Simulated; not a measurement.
# MgS: infrared lines

MgS in the cubic space group F4̄3m; a = 5.653 Å. Zone-centre modes computed with PBEsol by linear response (a plane-wave cutoff of 1143 eV and 8 × 8 × 8 k-points), at the computed lattice constants. Each line is drawn with a width of 12 cm⁻¹, chosen for the plot; the lines are those of transverse modes, and the longitudinal ones of polar modes lie higher.

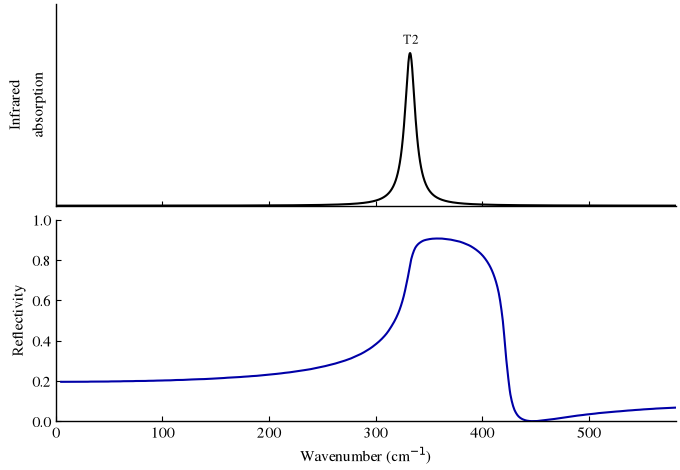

With two atoms in the primitive cell there are 3 optical modes. The two transverse ones lie at 332.3 cm⁻¹; the longitudinal one is lifted by its electric field. The vibrations raise the dielectric constant from 4.15 (electrons alone) to 6.70. By the Lyddane–Sachs–Teller relation the longitudinal partner of the single infrared mode then lies at 422 cm⁻¹. More than 80 % of the light is reflected from about 335 to 405 cm⁻¹: the reststrahlen band. The reflectivity treats each mode as an oscillator whose damping is assumed to be 2 % of its frequency.

MgS normally takes another structure (Fm3̄m).

Cost of the run (DFPT phonons and dynamical quadrupoles, PBEsol, MgS, 2 atoms, k-mesh 8×8×8, cutoff 1142.9 eV): 30 min of wall time on 4 threads of Intel Xeon at 2.50GHz (Skylake/Cascade Lake), shared host.
